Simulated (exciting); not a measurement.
# F K-edge absorption of BaF2 (Frankdicksonite), all-electron BSE

Aim: the F K absorption edge of BaF2 (Frankdicksonite) with the electron–hole interaction treated explicitly, and what each term of the kernel does.

Calculated with exciting sodium; X-ray absorption, core-level Bethe-Salpeter equation, exchange and statically screened direct term, Tamm-Dancoff, all-electron LAPW+lo LDA.

### 1. Set-up

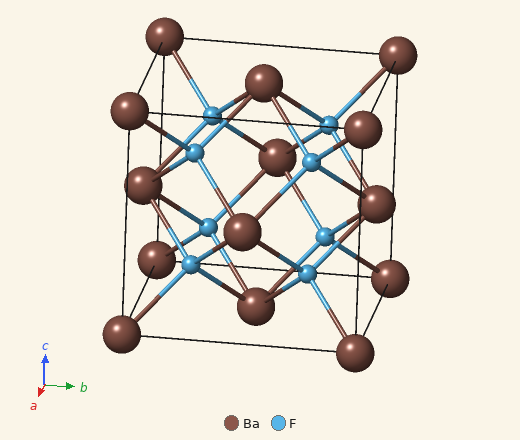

The starting structure, seen slightly off an axis (barium brown, fluorine blue). This picture shows the conventional cell, with its axes. Some periodic images of atoms are drawn too.

Structure file:

```cif
data_structure
_symmetry_space_group_name_H-M 'P 1'
_symmetry_Int_Tables_number 1
_cell_length_a 4.3841
_cell_length_b 4.3841
_cell_length_c 4.3841
_cell_angle_alpha 60.000
_cell_angle_beta 60.000
_cell_angle_gamma 60.000
_cell_volume 59.58
loop_
_atom_site_label
_atom_site_type_symbol
_atom_site_fract_x
_atom_site_fract_y
_atom_site_fract_z
_atom_site_occupancy
Ba1 Ba 0.00000 0.00000 0.00000 1
F2 F 0.75000 0.75000 0.75000 1
F3 F 0.25000 0.25000 0.25000 1
```

Differences between curves are given as r.m.s. difference over r.m.s. height.

### 2. Ground state

The species files are the program's own, with muffin-tin radii set in the input.

Input file input.xml:

```
<input>
  <title>BaF2</title>
  <structure speciespath="." autormt="false" epslat="1.0e-5">
    <crystal>
      <basevect>0.0000000000 5.8582454716 5.8582454716</basevect>
      <basevect>5.8582454716 0.0000000000 5.8582454716</basevect>
      <basevect>5.8582454716 5.8582454716 0.0000000000</basevect>
    </crystal>
    <species speciesfile="Ba.xml" rmt="2.464">
      <atom coord="0.0000000000 0.0000000000 0.0000000000"/>
    </species>
    <species speciesfile="F.xml" rmt="2.300">
      <atom coord="0.7500000000 0.7500000000 0.7500000000"/>
      <atom coord="0.2500000000 0.2500000000 0.2500000000"/>
    </species>
  </structure>
  <groundstate do="fromscratch" xctype="LDA_PW" ngridk="4 4 4" rgkmax="7" gmaxvr="14" nempty="8" swidth="0.001" maxscl="100" epsengy="1e-5"/>
</input>
```

The run is started by

```
> OMP_NUM_THREADS=1 mpirun -n 2 exciting
```

What it wrote:

```text
EXCITING SODIUM started
********************************************************************************
* Ground-state run starting from atomic densities                              *
********************************************************************************
+ Starting initialization                                                      +
 Lattice vectors (cartesian) :
      0.0000000000      5.8582454716      5.8582454716
      5.8582454716      0.0000000000      5.8582454716
      5.8582454716      5.8582454716      0.0000000000
 Reciprocal lattice vectors (cartesian) :
     -0.5362685242      0.5362685242      0.5362685242
      0.5362685242     -0.5362685242      0.5362685242
      0.5362685242      0.5362685242     -0.5362685242
 Unit cell volume                           :     402.0987214040
 Brillouin zone volume                      :       0.6168888391
 Species :    1 (Ba)
     parameters loaded from                 :    Ba.xml
     name                                   :    barium
     nuclear charge                         :     -56.00000000
     electronic charge                      :      56.00000000
     atomic mass                            :  250331.80700000
     muffin-tin radius                      :       2.46400000
     # of radial points in muffin-tin       :     600
     atomic positions (lattice) :
       1 :   0.00000000  0.00000000  0.00000000
 Species :    2 (F)
     parameters loaded from                 :    F.xml
     name                                   :    fluorine
     nuclear charge                         :      -9.00000000
     electronic charge                      :       9.00000000
     atomic mass                            :   34631.97043000
     muffin-tin radius                      :       2.30000000
     # of radial points in muffin-tin       :     250
     atomic positions (lattice) :
       1 :   0.75000000  0.75000000  0.75000000
       2 :   0.25000000  0.25000000  0.25000000
 Total number of atoms per unit cell        :       3
 Spin treatment                             :    spin-unpolarised
 Number of Bravais lattice symmetries       :      48
 Number of crystal symmetries               :      48
 k-point grid                               :       4    4    4
 Total number of k-points                   :       8
 k-point set is reduced with crystal symmetries
 R^MT_min * |G+k|_max (rgkmax)              :       7.00000000
 Species with R^MT_min                      :       2 (F)
 Maximum |G+k| for APW functions            :       3.04347826
 Maximum |G| for potential and density      :      14.00000000
 G-vector grid sizes                        :      40    40    40
 Total number of G-vectors                  :   18643
 Maximum angular momentum used for
     APW functions                          :       8
     computing H and O matrix elements      :       8
     potential and density                  :       8
     inner part of muffin-tin               :       2
 Total nuclear charge                       :     -74.00000000
 Total electronic charge                    :      74.00000000
 Total core charge                          :      40.00000000
 Total valence charge                       :      34.00000000
 Number of empty states                     :       8
 Total number of valence states             :      26
 Maximum Hamiltonian size                   :     225
 Maximum number of plane-waves              :     200
 Total number of local-orbitals             :      25
 Exchange-correlation type                  :       3
     Perdew-Wang, Phys. Rev. B 45, 13244 (1992)
 Smearing scheme                            :    Gaussian
 Smearing width                             :       0.00100000
 Using multisecant Broyden potential mixing
+ Ending initialization                                                        +
********************************************************************************
* Groundstate module started                                                   *
********************************************************************************
 Output level for this task is set to normal
+ Self-consistent loop started                                                 +
 Density and potential initialised from atomic data
+ SCF iteration number :    1                                                  +
 Total energy                               :     -8334.32016727
 _______________________________________________________________
 Fermi energy                               :         0.05523522
 Kinetic energy                             :      8877.68744997
 Coulomb energy                             :    -16999.74863429
 Exchange energy                            :      -205.51736783
 Correlation energy                         :        -6.74161513
 DOS at Fermi energy (states/Ha/cell)       :         0.00000000
 Electron charges :
     core                                   :        40.00000000
     core leakage                           :         0.00005834
     valence                                :        34.00000000
     interstitial                           :         2.01853565
     charge in muffin-tin spheres :
                  atom     1    Ba          :        52.82114827
                  atom     2     F          :         9.58015804
                  atom     3     F          :         9.58015804
     total charge in muffin-tins            :        71.98146435
     total charge                           :        74.00000000
 Estimated fundamental gap                  :         0.31557161
        valence-band maximum at    6      0.7500  0.2500  0.0000
     conduction-band minimum at    1      0.0000  0.0000  0.0000
[... further iterations ...]
| Convergence targets achieved. Performing final SCF iteration                 +
 Total energy                               :     -8332.12037081
 _______________________________________________________________
 Fermi energy                               :         0.10903411
 Kinetic energy                             :      8877.45253988
 Coulomb energy                             :    -16997.77116924
 Exchange energy                            :      -205.07825935
 Correlation energy                         :        -6.72348210
 DOS at Fermi energy (states/Ha/cell)       :         0.00000000
 Electron charges :
     core                                   :        40.00000000
     core leakage                           :         0.00005785
     valence                                :        34.00000000
     interstitial                           :         2.29258562
     charge in muffin-tin spheres :
                  atom     1    Ba          :        52.92853129
                  atom     2     F          :         9.38944154
                  atom     3     F          :         9.38944154
     total charge in muffin-tins            :        71.70741438
     total charge                           :        74.00000000
 Estimated fundamental gap                  :         0.23733967
        valence-band maximum at    6      0.7500  0.2500  0.0000
     conduction-band minimum at    1      0.0000  0.0000  0.0000
+ Self-consistent loop stopped                                                 +
 STATE.OUT is written
********************************************************************************
* Groundstate module stopped                                                   *
********************************************************************************
 Total time spent (seconds)                 :        29.26
- CAUTION! Warnings have been written in file WARNING.OUT !                    -
| EXCITING SODIUM stopped                                                      =
```

Run time: 30 s. Hardware: 2 MPI ranks of Arm Neoverse N1, shared host.

The warnings file holds hints only, no warning.

The mesh shows a gap of 6.46 eV. Core levels (Dirac, from the valence top):

```
atom  level  energy (eV)
  Ba  2p3/2      -5146.4
  Ba  3s1/2      -1229.0
  Ba  3p1/2      -1086.6
  Ba  3p3/2      -1013.0
  Ba  3d3/2       -762.3
  Ba  3d5/2       -746.6
  Ba  4s1/2       -231.8
  Ba  4p1/2       -180.0
  Ba  4p3/2       -164.5
   F  1s1/2       -646.3
```

### 3. A richer basis for the empty states

Each species file gets more local orbitals, built from u and its energy derivative at 0.15 Ha and u at 0.9 Ha.

input.xml is that of step 2.

Input file SPECIES.xml, added lines:

```
<lo l="L">  <!-- L = 0, 1, 2, and 3 from Cs on -->
  <wf matchingOrder="0" trialEnergy="0.1500" searchE="false"/>
  <wf matchingOrder="1" trialEnergy="0.1500" searchE="false"/>
  <wf matchingOrder="0" trialEnergy="0.9000" searchE="false"/>
</lo>
```

The run is started by

```
> OMP_NUM_THREADS=1 mpirun -n 2 exciting
```

What it wrote:

```text
EXCITING SODIUM started
********************************************************************************
* Ground-state run starting from atomic densities                              *
********************************************************************************
+ Starting initialization                                                      +
[... lattice and species ...]
 Spin treatment                             :    spin-unpolarised
 Number of Bravais lattice symmetries       :      48
[...]
+ Self-consistent loop stopped                                                 +
 STATE.OUT is written
********************************************************************************
* Groundstate module stopped                                                   *
********************************************************************************
 Total time spent (seconds)                 :       109.49
- CAUTION! Warnings have been written in file WARNING.OUT !                    -
| EXCITING SODIUM stopped                                                      =
[key lines of the parts left out:]
Total energy                               :     -8332.12205579
Fermi energy                               :         0.10941118
```

It took 1.9 min on 2 MPI ranks.

Against the first ground state the total energy moves by -15 meV an atom and the gap by -0.01 eV.

(Continued in part 2 of 3.)

[Banner, clock and machine lines of the logs are left out without a mark of their own.]

[Logs are printed without paths, hosts, clocks, repeated set-up lines and the standing remarks that a program may print on its own settings, such as how far it seeks lower states.]

[Hosts, paths, dates, database ids (printed as entryN), source tags and the programs' standing remarks are cut or masked in the printed files.]
